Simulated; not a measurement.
# CH2NSi (doublet): from a generated start to a stationary point

Where does this start of CH2NSi (doublet) end when it is relaxed?

Program: an electronic-structure code, Gaussian basis. Level of theory: UKS PBE0/def2-SVP. These are calculated values, not measurements.

8 further runs of the same task are left out: 1 that didn't finish, 7 set aside as unsound or not needed.

## 1. Where the work starts

5 atoms, charge 0, spin multiplicity 2.

Atoms are counted from 1 here; the program's logs count them from 0.

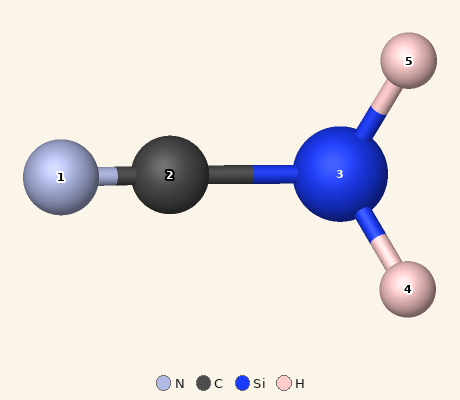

The starting geometry (nitrogen light blue, carbon dark grey, silicon blue, hydrogen pink); atoms are numbered from 1 in the order of the file.

The start is a generated structure. Sticks and bond lists go by distance. 

## 2. The run

in.yaml

```yaml
crystal:
  periodic: [false, false, false]
  atoms:
    - {symbol: N, position_ang: [0.766900, -2.298900, 0.909100]}
    - {symbol: C, position_ang: [0.411900, -1.209200, 0.493800]}
    - {symbol: Si, position_ang: [-0.083100, 0.491500, -0.159600]}
    - {symbol: H, position_ang: [0.899900, 0.975800, -1.200000]}
    - {symbol: H, position_ang: [-0.123500, 1.520100, 0.940400]}
basis:
  gaussian: {orbitals: def2-SVP}
magnetization: {spin_polarized: true, initial_magnetization: 1}
hamiltonian: {xc: pbe0}
relax: {f_tol: 0.01, max_steps: 150}
```

Command:

```sh
$ dft run in.yaml --threads 1 --pin off --events-out ev --progress --plain --max-ram 24576MiB --backend cuda --devices 0, --max-vram 18GiB
```

What it wrote, shortened:

```text
Functional definition: PBE0
  name "PBE0"
  cite "Adamo & Barone, J. Chem. Phys. 110, 6158 (1999) doi:10.1063/1.478522"
  cite "Perdew, Burke & Ernzerhof, Phys. Rev. Lett. 77, 3865 (1996) doi:10.1103/PhysRevLett.77.3865"
  parent pbe
[...]
608 factors; integrals over basis functions are off by at most 2.4e-4 eV
[...]
mean field -10424.00991137 eV, -383.0752985951 hartree, gradient 5.0e-5 eV, S^2 0.756206; 0 other end points of the search recorded, 0 dependent functions left out
[...]
reference -10424.00993113 eV, -383.0752993214 hartree; 15, 14 occupied and 41, 42 virtual orbitals, 608 factors
relax step   1: F+E_penalty+E_count = -10424.00991137 eV  Δ(F+E_penalty+E_count) = +0.000e0 eV  max|allowed force component| = 5.179e0 eV/Å  Δτ_max = 0.0000 Å  (33 SCF iters, accepted)
[...]
relax step   5: F+E_penalty+E_count = -10424.24522945 eV  Δ(F+E_penalty+E_count) = -1.465e-3 eV  max|allowed force component| = 5.112e-2 eV/Å  Δτ_max = 0.0247 Å  (35 SCF iters, accepted)
[...]
relax step   6: F+E_penalty+E_count = -10424.24529994 eV  Δ(F+E_penalty+E_count) = -7.049e-5 eV  max|allowed force component| = 5.456e-3 eV/Å  Δτ_max = 0.0030 Å  (29 SCF iters, accepted)
608 factors; integrals over basis functions are off by at most 2.0e-4 eV
[...]
mean field -10424.24529994 eV, -383.0839489656 hartree, gradient 2.6e-5 eV, S^2 0.755174; 1 other end points of the search recorded, 0 dependent functions left out
[...]
reference -10424.24531965 eV, -383.0839496900 hartree; 15, 14 occupied and 41, 42 virtual orbitals, 608 factors
Total energy: -10424.24531965 eV, -383.0839496900 hartree
Atom 0 at     0.711949    -2.227166     0.879337 Å, force    -0.000064     0.000253    -0.000632 eV/Å
Atom 1 at     0.463321    -1.157352     0.497795 Å, force     0.000164     0.000876     0.000864 eV/Å
Atom 2 at    -0.040239     0.491295    -0.146530 Å, force    -0.003472    -0.005456    -0.001367 eV/Å
Atom 3 at     0.891671     0.915202    -1.225877 Å, force     0.001898     0.001910    -0.000174 eV/Å
Atom 4 at    -0.154602     1.457321     0.978975 Å, force     0.001474     0.002417     0.001309 eV/Å
Dipole moment:    -0.164775     0.630859    -0.233414 e Å
```

It took 13 s on 1 × NVIDIA H100 80GB HBM3 with 1 thread of AMD EPYC 7R13 (Zen 3), shared host; peak host memory 1.9 GiB.

Along the way:

| step | energy from step 1 (eV) | largest force component (eV/Å) |
| --- | --- | --- |
| 1 | 0.0000 | 5.1791 |
| 2 | -0.2252 | 0.5078 |
| 3 | -0.2320 | 0.2005 |
| 4 | -0.2339 | 0.0954 |
| 5 | -0.2353 | 0.0511 |
| 6 | -0.2354 | 0.0055 |

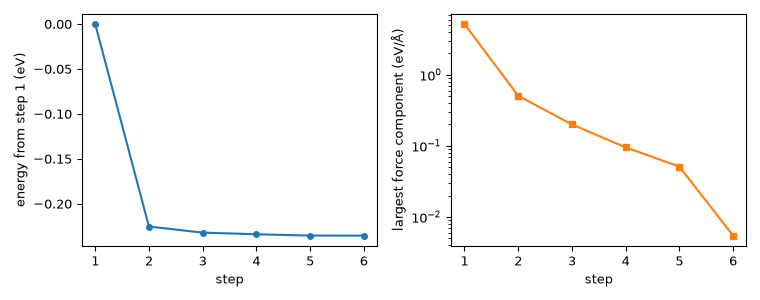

Energy and force, step by step.

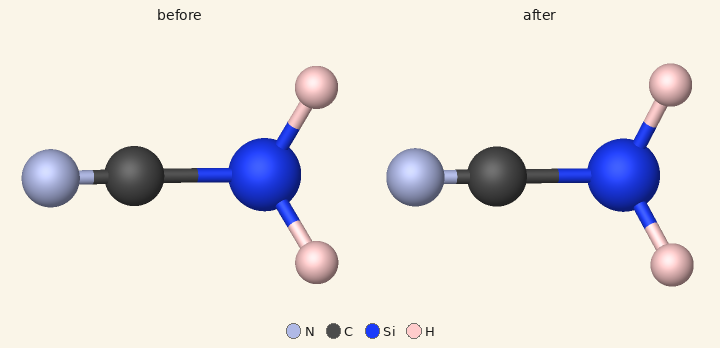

Before and after, at one scale.

Distances of close pairs at the start and the end, largest changes first:

| bond | before (Å) | after (Å) | change (Å) |
| --- | --- | --- | --- |
| N1–C2 | 1.219 | 1.163 | -0.056 |
| C2–Si3 | 1.888 | 1.840 | -0.048 |
| Si3–H4 | 1.511 | 1.488 | -0.023 |
| Si3–H5 | 1.507 | 1.488 | -0.019 |

Mulliken charges at the end point, from the report:

| atom | value (e) |
| --- | --- |
| N1 | -0.05 |
| C2 | -0.23 |
| Si3 | 0.31 |
| H4 | -0.02 |
| H5 | -0.02 |

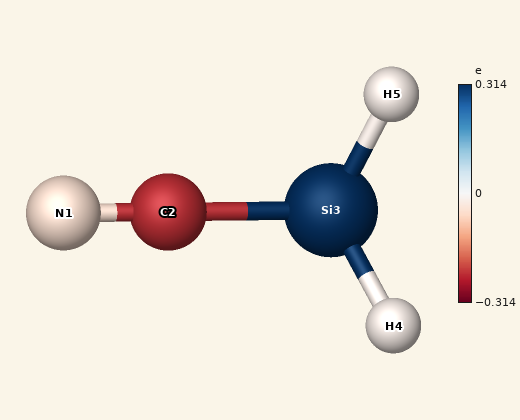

Mulliken charges at the end point, from the report, as colours on the atoms.

At the end: Bond lengths: N1–C2 1.163 Å, C2–Si3 1.840 Å, Si3–H4 1.488 Å, Si3–H5 1.488 Å. Angles: N1–C2–Si3 176.1°, C2–Si3–H4 109.7°, C2–Si3–H5 109.7°, H4–Si3–H5 114.3°.

## 3. What came out

| quantity | value |
| --- | --- |
| steps | 6 |
| energy gained | 0.235 eV |
| shift from the start (rms) | 0.074 Å |
| total energy | -10424.2453 eV |
| dipole moment | 3.33 D |
| ⟨S²⟩ | 0.755 |

The bonds of the start are those of the end. N1–C2 went from 1.219 to 1.163 Å. No vibrations were run, so this is a stationary point, not a proven minimum, and this spin need not be the ground state's.
